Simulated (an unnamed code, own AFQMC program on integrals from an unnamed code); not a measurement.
# GeNH2 (quartet): quantum Monte Carlo beside coupled cluster at distance Ge1–N2 = 3.519 Å, cc-pVDZ

Aim: compute GeNH2 (quartet) with auxiliary-field quantum Monte Carlo on the same integrals as coupled cluster, and set the energies side by side.

Method: cc-pVDZ, frozen cores; program: unnamed code, Gaussian basis, and an in-house AFQMC program on its integrals; all values are calculated.

The runs, in order: PBE (unrestricted); r2SCAN (unrestricted); PBE0 (unrestricted); B3LYP (unrestricted); wB97M-V (unrestricted); B2PLYP (unrestricted); CCSD(T) on UHF; CCSDT(Q) on UHF; Phaseless AFQMC, CISD trial on UHF; Phaseless AFQMC, single-determinant trial on UHF; CCSD(T) on ROHF; CCSDT(Q) on ROHF; Phaseless AFQMC, CISD trial on ROHF.

1 further run of the same task is left out (it didn't finish).

### 1 The system

The geometry derives from a PBE0/def2-TZVP stationary point (not a proven minimum). One bond is set to the value named and the two fragments are kept rigid. No spin-orbit coupling is included. The filled d shell of Ge may be among the frozen orbitals whatever the setting's name suggests; the logs give the count.

4 atoms, charge 0, spin multiplicity 4.

Atoms are counted from 1 here; the program's logs count them from 0.

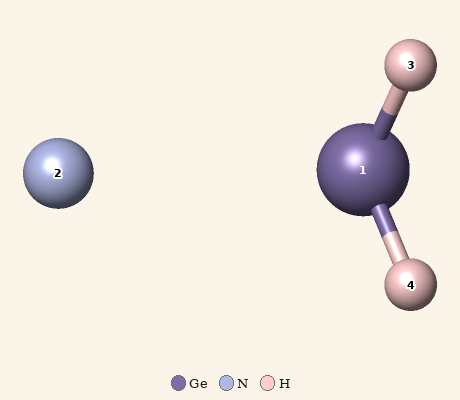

The structure; germanium purple, nitrogen light blue, hydrogen pink; atoms are numbered from 1 in the order of the file.

### 2 PBE (unrestricted)

File in.yaml:

```yaml
crystal:
  periodic: [false, false, false]
  atoms:
    - {symbol: Ge, position_ang: [-0.048257, 0.000000, 0.544184]}
    - {symbol: N, position_ang: [0.145382, 0.000001, -2.969485]}
    - {symbol: H, position_ang: [0.728735, -1.258240, 1.023460]}
    - {symbol: H, position_ang: [0.728734, 1.258240, 1.023461]}
basis:
  gaussian: {orbitals: cc-pVDZ}
magnetization: {spin_polarized: true, initial_magnetization: 3}
hamiltonian: {xc: {name: PBE}}
output: {orbitals: {seedname: orbitals}}
```

Started as:

```
dft run in.yaml --threads 1 --pin off --events-out ev --progress --plain --max-ram 1382MiB
```

The log of the run:

```text
Functional definition: PBE
  name "PBE"
  cite "Perdew, Burke & Ernzerhof, Phys. Rev. Lett. 77, 3865 (1996) doi:10.1103/PhysRevLett.77.3865"
  parent pbe
  parameter kappa = 0.804
  parameter beta = 0.06672455060314922
  exchange = pbe_x(kappa = kappa, mu = beta*pi^2/3)
  correlation = pbe_c(beta = beta)
551 factors; integrals over basis functions are off by at most 1.1e-3 eV
mean field evaluation 1: about -58019.9904 eV, gradient 1.9e1 eV
mean field evaluation 2: about -58001.5130 eV, gradient 4.3e1 eV
mean field evaluation 4: about -58022.2982 eV, gradient 7.1e0 eV
mean field evaluation 8: about -58022.9155 eV, gradient 2.7e-1 eV
mean field evaluation 16: about -58022.9178 eV, gradient 3.4e-4 eV
mean field evaluation 32: about -58022.9178 eV, gradient 7.8e-6 eV
mean field -58022.91777168 eV, -2132.3028987629 hartree, gradient 1.1e-5 eV, S^2 3.852839; 4 other end points of the search recorded, 0 dependent functions left out
reference -58022.91779949 eV, -2132.3028997850 hartree; 22, 19 occupied and 29, 32 virtual orbitals, 551 factors
Total energy: -58022.91779949 eV, -2132.3028997850 hartree
```

Wall time 1.5 s (1 thread of Intel Xeon 6975P-C (Granite Rapids), shared host).

From the report: ⟨S²⟩ of the determinant 3.853 (pure quartet: 3.75).

### 3 r2SCAN (unrestricted)

in.yaml: that of step 2 with these lines changed.

```diff
@@ -10,3 +10,2 @@
 magnetization: {spin_polarized: true, initial_magnetization: 3}
-hamiltonian: {xc: {name: PBE}}
-output: {orbitals: {seedname: orbitals}}
+hamiltonian: {xc: {name: r2SCAN}}
```

Launched as before.

The log of the run, shortened:

```text
Functional definition: r2SCAN
  name "r2SCAN"
  cite "Furness, Kaplan, Ning, Perdew & Sun, J. Phys. Chem. Lett. 11, 8208 (2020) doi:10.1021/acs.jpclett.0c02405"
  cite "Furness, Kaplan, Ning, Perdew & Sun, J. Phys. Chem. Lett. 11, 9248 (2020) doi:10.1021/acs.jpclett.0c03077"
  parent r2scan
[...]
551 factors; integrals over basis functions are off by at most 1.1e-3 eV
[...]
mean field -58032.55384396 eV, -2132.6570178878 hartree, gradient 5.4e-5 eV, S^2 4.018771; 2 other end points of the search recorded, 0 dependent functions left out
reference -58032.55385314 eV, -2132.6570182252 hartree; 22, 19 occupied and 29, 32 virtual orbitals, 551 factors
Total energy: -58032.55385314 eV, -2132.6570182252 hartree
```

Run time: 2.8 s. Hardware: 1 thread of Intel Xeon 6975P-C (Granite Rapids), shared host.

From the report: ⟨S²⟩ of the determinant 4.019 (pure quartet: 3.75).

### 4 PBE0 (unrestricted)

in.yaml: that of step 3 with these lines changed.

```diff
@@ -10,2 +10,3 @@
 magnetization: {spin_polarized: true, initial_magnetization: 3}
-hamiltonian: {xc: {name: r2SCAN}}
+hamiltonian: {xc: {name: PBE0}}
+output: {orbitals: {seedname: orbitals}}
```

Same command.

The log of the run, shortened:

```text
Functional definition: PBE0
  name "PBE0"
  cite "Adamo & Barone, J. Chem. Phys. 110, 6158 (1999) doi:10.1063/1.478522"
  cite "Perdew, Burke & Ernzerhof, Phys. Rev. Lett. 77, 3865 (1996) doi:10.1103/PhysRevLett.77.3865"
  parent pbe
[...]
551 factors; integrals over basis functions are off by at most 1.1e-3 eV
[...]
mean field -58024.75876364 eV, -2132.3705539695 hartree, gradient 3.5e-5 eV, S^2 3.900062; 2 other end points of the search recorded, 0 dependent functions left out
reference -58024.75878451 eV, -2132.3705547364 hartree; 22, 19 occupied and 29, 32 virtual orbitals, 551 factors
Total energy: -58024.75878451 eV, -2132.3705547364 hartree
```

Wall time 2 s (1 thread of Intel Xeon 6975P-C (Granite Rapids), shared host).

From the report: ⟨S²⟩ of the determinant 3.900 (pure quartet: 3.75).

### 5 B3LYP (unrestricted)

in.yaml: that of step 4 with these lines changed.

```diff
@@ -10,3 +10,2 @@
 magnetization: {spin_polarized: true, initial_magnetization: 3}
-hamiltonian: {xc: {name: PBE0}}
-output: {orbitals: {seedname: orbitals}}
+hamiltonian: {xc: {name: B3LYP}}
```

The command is unchanged.

The log of the run, shortened:

```text
Functional definition: B3LYP
  name "B3LYP"
  cite "Stephens, Devlin, Chabalowski & Frisch, J. Phys. Chem. 98, 11623 (1994) doi:10.1021/j100096a001"
  cite "Becke, Phys. Rev. A 38, 3098 (1988) doi:10.1103/PhysRevA.38.3098"
  cite "Lee, Yang & Parr, Phys. Rev. B 37, 785 (1988) doi:10.1103/PhysRevB.37.785"
  cite "Vosko, Wilk & Nusair, Can. J. Phys. 58, 1200 (1980) doi:10.1139/p80-159"
[...]
551 factors; integrals over basis functions are off by at most 1.1e-3 eV
[...]
mean field -58035.02472234 eV, -2132.7478209933 hartree, gradient 1.3e-5 eV, S^2 3.833034; 2 other end points of the search recorded, 0 dependent functions left out
reference -58035.02491870 eV, -2132.7478282096 hartree; 22, 19 occupied and 29, 32 virtual orbitals, 551 factors
Total energy: -58035.02491870 eV, -2132.7478282096 hartree
```

It took 1.2 s on 1 thread of Intel Xeon 6975P-C (Granite Rapids), shared host.

From the report: ⟨S²⟩ of the determinant 3.833 (pure quartet: 3.75).

### 6 wB97M-V (unrestricted)

in.yaml: that of step 5 with these lines changed.

```diff
@@ -10,2 +10,3 @@
 magnetization: {spin_polarized: true, initial_magnetization: 3}
-hamiltonian: {xc: {name: B3LYP}}
+hamiltonian: {xc: {name: wB97M-V}}
+output: {orbitals: {seedname: orbitals}}
```

Same command.

The log of the run, shortened:

```text
Functional definition: wB97M-V
  name "wB97M-V"
  cite "Mardirossian & Head-Gordon, J. Chem. Phys. 144, 214110 (2016) doi:10.1063/1.4952647"
  cite "Becke, J. Chem. Phys. 107, 8554 (1997) doi:10.1063/1.475007"
  cite "Vydrov & Van Voorhis, J. Chem. Phys. 133, 244103 (2010) doi:10.1063/1.3521275"
  # Of w^i u^j: cxij and so on, Table III.
[...]
  gx(w, u) = 1 - cx + cx01*u + cx10*w
  gss(w, u) = css00 + css04*u^4 + css10*w + css20*w^2 + css43*w^4*u^3
  gos(w, u) = cos00 + cos10*w + (cos20 + cos21*u)*w^2 + (cos60 + cos61*u)*w^6
[...]
      + integral(e_c_pw_mod_opposite_spin*gos(b97_w_opposite, b97_u_opposite)) + vv10(b, c)
551 factors; integrals over basis functions are off by at most 1.1e-3 eV
152 factors; integrals over basis functions are off by at most 1.6e-5 eV
[...]
mean field -58029.93335180 eV, -2132.5607165769 hartree, gradient 1.6e-5 eV, S^2 3.794454; 2 other end points of the search recorded, 0 dependent functions left out
reference -58029.93338434 eV, -2132.5607177729 hartree; 22, 19 occupied and 29, 32 virtual orbitals, 551 factors
Total energy: -58029.93338434 eV, -2132.5607177729 hartree
```

Run time: 7 s. Hardware: 1 thread of Intel Xeon 6975P-C (Granite Rapids), shared host.

From the report: ⟨S²⟩ of the determinant 3.794 (pure quartet: 3.75).

### 7 B2PLYP (unrestricted)

in.yaml: that of step 6 with these lines changed.

```diff
@@ -10,3 +10,3 @@
 magnetization: {spin_polarized: true, initial_magnetization: 3}
-hamiltonian: {xc: {name: wB97M-V}}
-output: {orbitals: {seedname: orbitals}}
+hamiltonian: {xc: {name: B2PLYP}}
+correlation: {electrons: outside_noble_gas}
```

Same command.

The log of the run, shortened:

```text
Functional definition: B2PLYP
  name "B2PLYP"
  cite "Grimme, J. Chem. Phys. 124, 034108 (2006) doi:10.1063/1.2148954"
  cite "Becke, Phys. Rev. A 38, 3098 (1988) doi:10.1103/PhysRevA.38.3098"
  cite "Lee, Yang & Parr, Phys. Rev. B 37, 785 (1988) doi:10.1103/PhysRevB.37.785"
[...]
551 factors; integrals over basis functions are off by at most 1.1e-3 eV
[...]
mean field -58019.61703392 eV, -2132.1815988876 hartree, gradient 8.5e-6 eV, S^2 3.943396; 2 other end points of the search recorded, 0 dependent functions left out
15 core orbitals not correlated: weight in the atoms' cores, before any rotation towards them, 0.999 or more for the frozen orbitals, at most 0.001 for the correlated occupied ones
reference -58019.61715870 eV, -2132.1816034732 hartree; 7, 4 occupied and 29, 32 virtual orbitals, 551 factors
second order -5.03605373 eV of doubles, -0.00000000 eV of singles
Total energy: -58020.97689321 eV, -2132.2315727947 hartree
```

Run time: 1.7 s. Hardware: 1 thread of Intel Xeon 6975P-C (Granite Rapids), shared host.

From the report: ⟨S²⟩ of the determinant 3.943 (pure quartet: 3.75).

### 8 CCSD(T) on UHF

in.yaml: that of step 7 with these lines changed.

```diff
@@ -10,3 +10,2 @@
 magnetization: {spin_polarized: true, initial_magnetization: 3}
-hamiltonian: {xc: {name: B2PLYP}}
-correlation: {electrons: outside_noble_gas}
+correlation: {method: ccsd_t, electrons: outside_noble_gas, hamiltonian_folder: ham}
```

The command is unchanged.

The log of the run, shortened:

```text
Functional definition: HF
  name "HF"
  cite "Fock, Z. Phys. 61, 126 (1930) doi:10.1007/BF01340294"
  parent pbe
[...]
551 factors; integrals over basis functions are off by at most 1.1e-3 eV
[...]
mean field -57982.92866615 eV, -2130.8333262405 hartree, gradient 1.7e-6 eV, S^2 4.202740; 11 other end points of the search recorded, 0 dependent functions left out
determinant -57982.92866615 eV, -2130.8333262405 hartree, with singles and doubles -57988.11124630 eV, -2131.0237825480 hartree
determinant -57982.86231541 eV, -2130.8308878957 hartree, with singles and doubles -57988.10476746 eV, -2131.0235444551 hartree
determinant -57981.72646333 eV, -2130.7891461016 hartree, with singles and doubles -57986.86881602 eV, -2130.9781240773 hartree
determinant -57980.88506385 eV, -2130.7582252409 hartree, with singles and doubles -57986.27399041 eV, -2130.9562646394 hartree
[...]
determinant -57982.92866615 eV, -2130.8333262405 hartree, with singles and doubles -57988.13150253 eV, -2131.0245269508 hartree
determinant -57982.86231541 eV, -2130.8308878957 hartree, with singles and doubles -57988.12530505 eV, -2131.0242991975 hartree
determinant -57982.77968991 eV, -2130.8278514647 hartree, with singles and doubles -57988.13685583 eV, -2131.0247236808 hartree
determinant -57982.77968991 eV, -2130.8278514647 hartree, with singles and doubles -57988.14053686 eV, -2131.0248589561 hartree
15 core orbitals not correlated: weight in the atoms' cores, before any rotation towards them, 0.999 or more for the frozen orbitals, at most 0.000 for the correlated occupied ones
reference -57982.92866615 eV, -2130.8333262405 hartree; 7, 4 occupied and 29, 32 virtual orbitals, 551 factors
second order -3.98568711 eV of doubles, -0.00000000 eV of singles
cycle   1  -5.20283556 eV  change    8.2e-7 eV  update   3.0e-6
perturbative correction -0.07550616 eV, -0.0027748003 hartree
Total energy: -57988.20700788 eV, -2131.0273017210 hartree
```

Run time: 8.5 s. Hardware: 1 thread of Intel Xeon 6975P-C (Granite Rapids), shared host.

From the report: ⟨S²⟩ of the determinant 4.203 (pure quartet: 3.75); correlation -5.2783 eV; T1 0.076; largest double amplitude 0.11.

This run also writes the integrals to the folder ham.

### 9 CCSDT(Q) on UHF

in.yaml: that of step 8 with these lines changed.

```diff
@@ -10,2 +10,2 @@
 magnetization: {spin_polarized: true, initial_magnetization: 3}
-correlation: {method: ccsd_t, electrons: outside_noble_gas, hamiltonian_folder: ham}
+correlation: {method: ccsdt_q, electrons: outside_noble_gas}
```

Launched as before.

The log of the run, shortened:

```text
Functional definition: HF
  name "HF"
  cite "Fock, Z. Phys. 61, 126 (1930) doi:10.1007/BF01340294"
  parent pbe
[...]
962 factors; integrals over basis functions are off by at most 9.7e-8 eV
[...]
mean field -57982.92875138 eV, -2130.8333293725 hartree, gradient 1.6e-6 eV, S^2 4.202740; 10 other end points of the search recorded, 0 dependent functions left out
determinant -57982.92875138 eV, -2130.8333293725 hartree, with singles and doubles -57988.11133696 eV, -2131.0237858797 hartree
determinant -57982.86241157 eV, -2130.8308914296 hartree, with singles and doubles -57988.10486012 eV, -2131.0235478600 hartree
determinant -57981.72656135 eV, -2130.7891497039 hartree, with singles and doubles -57986.86891399 eV, -2130.9781276778 hartree
determinant -57980.88515199 eV, -2130.7582284802 hartree, with singles and doubles -57986.27407307 eV, -2130.9562676770 hartree
[...]
determinant -57982.86241157 eV, -2130.8308914296 hartree, with singles and doubles -57988.12539675 eV, -2131.0243025675 hartree
determinant -57982.77977890 eV, -2130.8278547349 hartree, with singles and doubles -57988.13694911 eV, -2131.0247271088 hartree
determinant -57982.77977890 eV, -2130.8278547349 hartree, with singles and doubles -57988.14062835 eV, -2131.0248623184 hartree
15 core orbitals not correlated: weight in the atoms' cores, before any rotation towards them, 0.999 or more for the frozen orbitals, at most 0.000 for the correlated occupied ones
reference -57982.92875138 eV, -2130.8333293725 hartree; 7, 4 occupied and 29, 32 virtual orbitals, 962 factors
second order -3.98571195 eV of doubles, -0.00000000 eV of singles
cycle   1  -4.77711826 eV  change   -7.9e-1 eV  update   6.8e-2
[...]
cycle  43  -5.30316063 eV  change   -2.2e-7 eV  update   4.0e-7
perturbative correction -0.00346349 eV, -0.0001272808 hartree
Total energy: -57988.23537550 eV, -2131.0283442119 hartree
```

It took 25 s on 1 thread of Intel Xeon 6975P-C (Granite Rapids), shared host; peak memory 0.37 GiB.

From the report: ⟨S²⟩ of the determinant 4.203 (pure quartet: 3.75); correlation -5.3066 eV; T1 0.084; largest double amplitude 0.13.

### 10 Phaseless AFQMC, CISD trial on UHF

It reads the integrals that the CCSD(T) run on this determinant wrote.

Started as:

```
afqmc ham --method phaseless --trial cisd --walkers 60 --populations 1 --least-time 40 --time-step 0.005 --steps-per-block 50 --equilibration-blocks 40 --max-blocks 300 --target-error 0.0008 --factor-cut 1e-05 --start spin_pure --seed 8105 --release-times 0.24,0.51,0.99,1.62,2.4 --release-step 0.03 --release-every 4 --taylor-order 6
```

The log of the run:

```text
orbitals 36  electrons 7 4  factors 257 of 551
reference energy -2130.83332624 Eh
CCSD correlation -0.19120079 Eh in 21 cycles, weight of the determinant in the CISD state 0.7824
energy of the start -2130.997272 Eh
 block  time / (1/Eh)  mean weight  energy / Eh
     1     0.250  0.9981  -2131.008148
     2     0.500  1.0010  -2131.014694
     3     0.750  1.0017  -2131.017573
     4     1.000  0.9989  -2131.028151
     5     1.250  0.9993  -2131.025760
     6     1.500  1.0004  -2131.027130
     7     1.750  1.0009  -2131.021377
     8     2.000  0.9995  -2131.025754
     9     2.250  1.0023  -2131.027152
    10     2.500  0.9991  -2131.026163
    11     2.750  1.0014  -2131.028493
    16     4.000  1.0001  -2131.024627
    21     5.250  1.0000  -2131.029911
    26     6.500  1.0008  -2131.028183
    31     7.750  0.9968  -2131.027498
    36     9.000  1.0008  -2131.026761
    41    10.250  0.9978  -2131.029203
    46    11.500  0.9990  -2131.032574
    51    12.750  1.0001  -2131.026460
    56    14.000  0.9994  -2131.026153
    61    15.250  0.9985  -2131.026872
    66    16.500  1.0022  -2131.027751
    71    17.750  0.9993  -2131.023634
    76    19.000  0.9997  -2131.025372
    81    20.250  0.9979  -2131.023063
    86    21.500  0.9985  -2131.027248
    91    22.750  0.9996  -2131.031846
    96    24.000  0.9984  -2131.025898
   101    25.250  1.0002  -2131.026561
   106    26.500  1.0004  -2131.029882
   111    27.750  1.0002  -2131.026645
   116    29.000  1.0017  -2131.029291
   121    30.250  0.9989  -2131.032459
   126    31.500  1.0009  -2131.027906
   131    32.750  1.0007  -2131.028918
   136    34.000  1.0001  -2131.027159
   141    35.250  1.0007  -2131.026495
   146    36.500  1.0008  -2131.028486
   151    37.750  0.9993  -2131.032259
   156    39.000  0.9982  -2131.033056
   161    40.250  1.0007  -2131.029733
   166    41.500  1.0000  -2131.029277
   171    42.750  0.9975  -2131.026619
   176    44.000  1.0002  -2131.022226
   181    45.250  0.9991  -2131.030203
   186    46.500  0.9969  -2131.024215
   191    47.750  1.0014  -2131.029746
   196    49.000  1.0028  -2131.030495
blocks merged  error / Eh  count
     1  0.000247  160
     2  0.000301  80
     4  0.000312  40
     8  0.000315  20
    16  0.000318  10
released: time / (1/Eh)  energy / Eh  error  mean overlap
  0.24  -2131.028464  0.000527  0.9996
  0.51  -2131.027576  0.000549  1.0036
  0.99  -2131.027338  0.000470  1.0147
  1.62  -2131.028468  0.000610  1.0017
  2.40  -2131.028406  0.000875  1.0005
energy -2131.028240 +/- 0.000315 Eh
```

Energy -57988.2326 ± 0.0086 eV. Caveats: constraint bias not in the error.

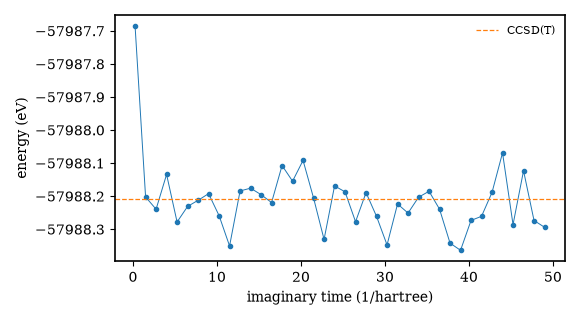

Block energies along the walk.

### 11 Phaseless AFQMC, single-determinant trial on UHF

It reads the integrals that the CCSD(T) run on this determinant wrote.

Started as:

```
afqmc ham --method phaseless --trial hf --walkers 120 --populations 1 --least-time 40 --time-step 0.005 --steps-per-block 20 --equilibration-blocks 160 --max-blocks 600 --target-error 0.0024000000000000002 --factor-cut 1e-05 --start spin_pure --seed 3209 --taylor-order 6
```

The log of the run:

```text
orbitals 36  electrons 7 4  factors 257 of 551
reference energy -2130.83332624 Eh
CCSD correlation -0.19120079 Eh in 21 cycles, weight of the determinant in the CISD state 0.7824
energy of the start -2130.836647 Eh
 block  time / (1/Eh)  mean weight  energy / Eh
     1     0.100  1.0016  -2130.878368
     2     0.200  1.0011  -2130.904927
     3     0.300  1.0007  -2130.929804
     4     0.400  0.9984  -2130.944452
     5     0.500  1.0029  -2130.961794
     6     0.600  1.0018  -2130.978074
     7     0.700  1.0001  -2130.987360
     8     0.800  1.0003  -2130.990810
     9     0.900  1.0016  -2131.004555
    10     1.000  0.9987  -2131.007037
    15     1.500  1.0014  -2131.010068
    29     2.900  0.9998  -2131.037240
    43     4.300  0.9999  -2131.042372
    57     5.700  1.0000  -2131.035927
    71     7.100  1.0015  -2131.012777
    85     8.500  1.0006  -2131.025161
    99     9.900  1.0015  -2131.023652
   113    11.300  1.0011  -2131.035713
   127    12.700  1.0023  -2131.022087
   141    14.100  0.9994  -2131.034625
   155    15.500  1.0010  -2131.038403
   169    16.900  1.0018  -2131.020809
   183    18.300  0.9990  -2131.016306
   197    19.700  0.9986  -2131.009096
   211    21.100  0.9997  -2131.019725
   225    22.500  1.0013  -2131.025102
   239    23.900  0.9991  -2131.011671
   253    25.300  0.9986  -2131.025403
   267    26.700  1.0013  -2131.046250
   281    28.100  1.0007  -2131.024885
   295    29.500  1.0018  -2131.032073
   309    30.900  1.0011  -2131.026639
   323    32.300  0.9993  -2131.002380
   337    33.700  1.0010  -2131.041343
   351    35.100  0.9987  -2131.016294
   365    36.500  1.0005  -2131.020373
   379    37.900  1.0021  -2131.017233
   393    39.300  1.0013  -2131.036716
   407    40.700  0.9999  -2131.010587
   421    42.100  0.9997  -2131.033725
   435    43.500  0.9971  -2131.020989
   449    44.900  0.9981  -2131.024503
   463    46.300  1.0003  -2131.045562
   477    47.700  1.0011  -2131.022332
   491    49.100  0.9980  -2131.030540
   505    50.500  0.9994  -2131.033085
   519    51.900  0.9998  -2131.038001
   533    53.300  0.9993  -2131.043299
   547    54.700  0.9992  -2131.013527
blocks merged  error / Eh  count
     1  0.000506  400
     2  0.000672  200
     4  0.000872  100
     8  0.001093  50
    16  0.001098  25
    32  0.001251  12
energy -2131.026169 +/- 0.001098 Eh
```

Energy -57988.1762 ± 0.0299 eV. Caveats: constraint bias not in the error.

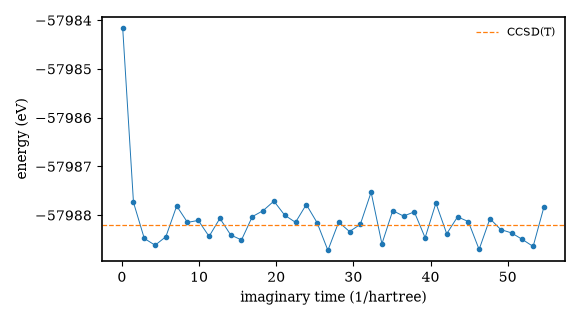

Block energies along the walk.

[end of part 1 of 2]
